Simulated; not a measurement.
# C4H6OS: single points with varied inputs, part 2 of 2

Gaussian basis; the settings change from run to run. Earlier steps stand in the parts before.

### 7 PBE/def2-mTZVPP

Options: unrestricted orbitals, D3(BJ) dispersion, high accuracy.

Input file in.yaml:

```yaml
crystal:
  periodic: [false, false, false]
  atoms:
    - {symbol: O, position_ang: [0.476123, -0.542325, 2.190423]}
    - {symbol: C, position_ang: [0.280240, -0.157321, 1.071728]}
    - {symbol: C, position_ang: [0.296741, -1.033973, -0.164035]}
    - {symbol: C, position_ang: [-0.411382, -0.295915, -1.281561]}
    - {symbol: S, position_ang: [0.016945, 1.456711, -1.058393]}
    - {symbol: C, position_ang: [-0.019306, 1.298219, 0.735131]}
    - {symbol: H, position_ang: [1.351189, -1.187085, -0.419769]}
    - {symbol: H, position_ang: [-0.133226, -2.009199, 0.070787]}
    - {symbol: H, position_ang: [-1.494897, -0.424911, -1.223328]}
    - {symbol: H, position_ang: [-0.082201, -0.600466, -2.274210]}
    - {symbol: H, position_ang: [0.720953, 1.946270, 1.204303]}
    - {symbol: H, position_ang: [-1.001170, 1.549994, 1.148924]}
basis:
  gaussian: {orbitals: def2-mTZVPP}
magnetization: {spin_polarized: true, initial_magnetization: 0}
hamiltonian: {xc: {name: PBE}, dispersion: d3bj}
accuracy: high
output: {forces: true}
```

The run is started by

```sh
> dft run in.yaml --threads 4 --pin off --events-out ev --progress --plain --max-ram 10444MiB
```

Standard output (excerpt; [...] marks lines left out):

```text
Functional definition: PBE
  name "PBE"
  cite "Perdew, Burke & Ernzerhof, Phys. Rev. Lett. 77, 3865 (1996) doi:10.1103/PhysRevLett.77.3865"
  parent pbe
[...]
3412 factors; integrals over basis functions are off by at most 4.9e-9 eV
[...]
mean field -17118.07497854 eV, -629.0776524133 hartree, gradient 6.5e-8 eV, S^2 0.000000; 0 other end points of the search recorded, 0 dependent functions left out
[...]
reference -17118.07498191 eV, -629.0776525372 hartree; 27, 27 occupied and 130, 130 virtual orbitals, 3412 factors
Total energy: -17118.38844969 eV, -629.0891722657 hartree
Atom 0 at     0.476123    -0.542325     2.190423 Å, force     0.225731    -0.422564     1.288817 eV/Å
Atom 1 at     0.280240    -0.157321     1.071728 Å, force    -0.141246     0.238254    -0.795465 eV/Å
Atom 2 at     0.296741    -1.033973    -0.164035 Å, force    -0.038640    -0.043220    -0.101924 eV/Å
Atom 3 at    -0.411382    -0.295915    -1.281561 Å, force    -0.079359    -0.321184    -0.059904 eV/Å
Atom 4 at     0.016945     1.456711    -1.058393 Å, force     0.157628     0.693879    -0.553431 eV/Å
Atom 5 at    -0.019306     1.298219     0.735131 Å, force    -0.022926     0.046368     0.204516 eV/Å
Atom 6 at     1.351189    -1.187085    -0.419769 Å, force     0.263518    -0.054943    -0.067187 eV/Å
Atom 7 at    -0.133226    -2.009199     0.070787 Å, force    -0.097608    -0.253371     0.063685 eV/Å
Atom 8 at    -1.494897    -0.424911    -1.223328 Å, force    -0.272747    -0.051227     0.010253 eV/Å
Atom 9 at    -0.082201    -0.600466    -2.274210 Å, force     0.074126    -0.076427    -0.257170 eV/Å
Atom 10 at     0.720953     1.946270     1.204303 Å, force     0.182128     0.168633     0.137145 eV/Å
Atom 11 at    -1.001170     1.549994     1.148924 Å, force    -0.250604     0.075802     0.130664 eV/Å
Dipole moment:    -0.136314    -0.129236    -0.322372 e Å
```

Wall time 14 s (4 threads of Intel Xeon at 2.70GHz, shared host); peak memory 0.76 GiB.

Largest force 1.375 eV/Å, dipole 1.79 D, ⟨S²⟩ 0.000.

### 8 wB97/def2-TZVPP

Options: atoms shaken by 0.03 Å, density fitting with cc-pVTZ-jkfit.

Input file in.yaml:

```yaml
crystal:
  periodic: [false, false, false]
  atoms:
    - {symbol: O, position_ang: [0.468142, -0.522248, 2.177799]}
    - {symbol: C, position_ang: [0.274766, -0.153440, 1.018778]}
    - {symbol: C, position_ang: [0.241379, -1.055971, -0.173954]}
    - {symbol: C, position_ang: [-0.440339, -0.285564, -1.326633]}
    - {symbol: S, position_ang: [-0.006752, 1.424322, -1.048585]}
    - {symbol: C, position_ang: [-0.003846, 1.302600, 0.710755]}
    - {symbol: H, position_ang: [1.344838, -1.149162, -0.376928]}
    - {symbol: H, position_ang: [-0.115529, -2.008263, 0.085158]}
    - {symbol: H, position_ang: [-1.473625, -0.396136, -1.206467]}
    - {symbol: H, position_ang: [-0.029334, -0.594093, -2.295102]}
    - {symbol: H, position_ang: [0.654034, 1.865329, 1.201705]}
    - {symbol: H, position_ang: [-1.039294, 1.558456, 1.176878]}
basis:
  gaussian: {orbitals: def2-TZVPP, fitting: {mean_field: cc-pVTZ-jkfit}}
hamiltonian: {xc: {name: wB97}}
output: {forces: true}
```

Launched as before.

Standard output (excerpt; [...] marks lines left out):

```text
Functional definition: wB97
  name "wB97"
  cite "Chai & Head-Gordon, J. Chem. Phys. 128, 084106 (2008) doi:10.1063/1.2834918"
  cite "Becke, J. Chem. Phys. 107, 8554 (1997) doi:10.1063/1.475007"
[...]
  # The coefficients of nought are those of the uniform gas.
[...]
      + integral(e_c_pw_opposite_spin*poly(b97_u_opposite, 1, cos1, cos2, cos3, cos4))
696 factors; integrals over basis functions are off by at most 1.3e0 eV
696 factors; integrals over basis functions are off by at most 1.6e-6 eV
[...]
mean field -17129.33751930 eV, -629.4915431524 hartree, gradient 5.1e-5 eV, S^2 0.000000; 0 other end points of the search recorded, 0 dependent functions left out
[...]
reference -17129.33750933 eV, -629.4915427859 hartree; 27, 27 occupied and 254, 254 virtual orbitals, 696 factors
Total energy: -17129.33750933 eV, -629.4915427859 hartree
[...]
Atom 2 at     0.241379    -1.055971    -0.173954 Å, force     1.999576     1.702621    -0.822999 eV/Å
Atom 3 at    -0.440339    -0.285564    -1.326633 Å, force     2.069097    -0.642517     0.837998 eV/Å
Atom 4 at    -0.006752     1.424322    -1.048585 Å, force     0.357698     1.068192    -0.886768 eV/Å
Atom 5 at    -0.003846     1.302600     0.710755 Å, force    -4.590390    -2.291380    -0.764303 eV/Å
Atom 6 at     1.344838    -1.149162    -0.376928 Å, force    -0.854459    -0.138972    -0.162492 eV/Å
Atom 7 at    -0.115529    -2.008263     0.085158 Å, force    -0.724607    -1.329787     0.208907 eV/Å
Atom 8 at    -1.473625    -0.396136    -1.206467 Å, force    -1.761033    -0.331831    -0.436608 eV/Å
Atom 9 at    -0.029334    -0.594093    -2.295102 Å, force    -0.550886     0.081059     0.128206 eV/Å
Atom 10 at     0.654034     1.865329     1.201705 Å, force     2.966664     2.552554     1.698323 eV/Å
Atom 11 at    -1.039294     1.558456     1.176878 Å, force     1.579262    -0.533991    -0.796541 eV/Å
Dipole moment:    -0.155065    -0.113434    -0.414423 e Å
```

It took 10 s on 4 threads of Intel Xeon at 2.70GHz, shared host; peak memory 0.86 GiB.

Largest force 5.187 eV/Å, dipole 2.19 D.

### 9 B3LYP/def2-TZVPP

Options: density fitting with def2-universal-jkfit, the search for lower states set to light.

Input file in.yaml:

```yaml
crystal:
  periodic: [false, false, false]
  atoms:
    - {symbol: O, position_ang: [0.476123, -0.542325, 2.190423]}
    - {symbol: C, position_ang: [0.280240, -0.157321, 1.071728]}
    - {symbol: C, position_ang: [0.296741, -1.033973, -0.164035]}
    - {symbol: C, position_ang: [-0.411382, -0.295915, -1.281561]}
    - {symbol: S, position_ang: [0.016945, 1.456711, -1.058393]}
    - {symbol: C, position_ang: [-0.019306, 1.298219, 0.735131]}
    - {symbol: H, position_ang: [1.351189, -1.187085, -0.419769]}
    - {symbol: H, position_ang: [-0.133226, -2.009199, 0.070787]}
    - {symbol: H, position_ang: [-1.494897, -0.424911, -1.223328]}
    - {symbol: H, position_ang: [-0.082201, -0.600466, -2.274210]}
    - {symbol: H, position_ang: [0.720953, 1.946270, 1.204303]}
    - {symbol: H, position_ang: [-1.001170, 1.549994, 1.148924]}
basis:
  gaussian: {orbitals: def2-TZVPP, fitting: {mean_field: def2-universal-jkfit}}
hamiltonian: {xc: {name: B3LYP}}
scf: {lower_state_search: light}
output: {forces: true}
```

The command is unchanged.

Standard output (excerpt; [...] marks lines left out):

```text
Functional definition: B3LYP
  name "B3LYP"
  cite "Stephens, Devlin, Chabalowski & Frisch, J. Phys. Chem. 98, 11623 (1994) doi:10.1021/j100096a001"
  cite "Becke, Phys. Rev. A 38, 3098 (1988) doi:10.1103/PhysRevA.38.3098"
  cite "Lee, Yang & Parr, Phys. Rev. B 37, 785 (1988) doi:10.1103/PhysRevB.37.785"
  cite "Vosko, Wilk & Nusair, Can. J. Phys. 58, 1200 (1980) doi:10.1139/p80-159"
[...]
613 factors; integrals over basis functions are off by at most 1.3e0 eV
[...]
mean field -17131.52471167 eV, -629.5719209895 hartree, gradient 6.5e-5 eV, S^2 0.000000; 0 other end points of the search recorded, 0 dependent functions left out
[...]
reference -17131.52497237 eV, -629.5719305699 hartree; 27, 27 occupied and 254, 254 virtual orbitals, 613 factors
Total energy: -17131.52497237 eV, -629.5719305699 hartree
[...]
Atom 2 at     0.296741    -1.033973    -0.164035 Å, force     0.121936    -0.294944     0.005145 eV/Å
Atom 3 at    -0.411382    -0.295915    -1.281561 Å, force    -0.181017    -0.211927    -0.280914 eV/Å
Atom 4 at     0.016945     1.456711    -1.058393 Å, force     0.058157     0.394474    -0.317246 eV/Å
Atom 5 at    -0.019306     1.298219     0.735131 Å, force    -0.039550     0.213661     0.313873 eV/Å
Atom 6 at     1.351189    -1.187085    -0.419769 Å, force    -0.055690    -0.019089     0.005131 eV/Å
Atom 7 at    -0.133226    -2.009199     0.070787 Å, force     0.028633     0.040578    -0.018485 eV/Å
Atom 8 at    -1.494897    -0.424911    -1.223328 Å, force     0.060377    -0.011785    -0.017771 eV/Å
Atom 9 at    -0.082201    -0.600466    -2.274210 Å, force    -0.039034     0.006505     0.055986 eV/Å
Atom 10 at     0.720953     1.946270     1.204303 Å, force    -0.057222    -0.026032    -0.019002 eV/Å
Atom 11 at    -1.001170     1.549994     1.148924 Å, force     0.058351     0.003185    -0.008020 eV/Å
Dipole moment:    -0.142042    -0.103636    -0.362747 e Å
```

Run time: 5.5 s. Hardware: 4 threads of Intel Xeon at 2.70GHz, shared host; peak memory 0.48 GiB.

Largest force 0.510 eV/Å, dipole 1.94 D.

### 10 All runs side by side

```csv
level,charge,multiplicity,geometry,functions,energy (eV),time
B2PLYP/def2-TZVP,1,2,"relaxed, point charge",228,-17110.599,34 s
r2SCAN0/def2-SVP,0,1,relaxed,118,-17114.920,12 s
HF/def2-TZVP,0,1,scaled,228,-17073.414,6.5 s
r2SCAN0/def2-mTZVP,0,1,relaxed,140,-17125.172,7 s
r2SCAN/def2-TZVP,0,1,relaxed,228,-17124.480,6 s
PBE/def2-mTZVPP,0,1,relaxed,157,-17118.388,14 s
wB97/def2-TZVPP,0,1,shaken,281,-17129.338,10 s
B3LYP/def2-TZVPP,0,1,relaxed,281,-17131.525,5.5 s
```

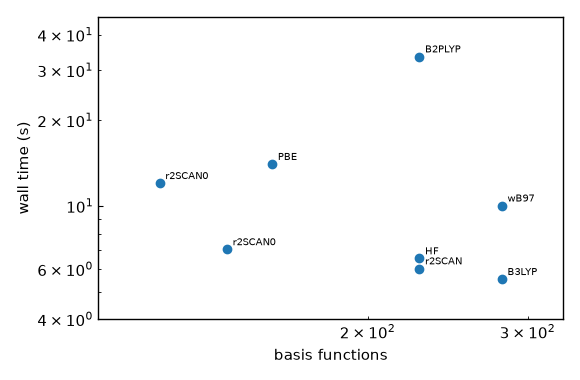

Wall time against the number of basis functions (shared host).

### 11 Outcome

What follows sums up all 2 parts.

| quantity | value |
| --- | --- |
| runs | 8 |
| quickest | B3LYP/def2-TZVPP, 5.5 s |
| slowest | B2PLYP/def2-TZVP, 34 s |
| spread of total energies, same state and geometry | 16.6 eV |
| dipole, same state and geometry | 1.78 to 1.94 D |

**Reading.** Run time spans a factor of 6, from B3LYP/def2-TZVPP to B2PLYP/def2-TZVP. The jobs differ in tasks and options as well as level. The totals spread over 17 eV; they can't be compared across methods or bases. At the PBE0-D4/def2-TZVP geometry and in the same state, runs without warnings or point charges leave forces up to 1.37 eV/Å (PBE/def2-mTZVPP), against 5.2 eV/Å where the atoms were moved. At that geometry and state the dipole changes by 9 % between the lowest and highest value.
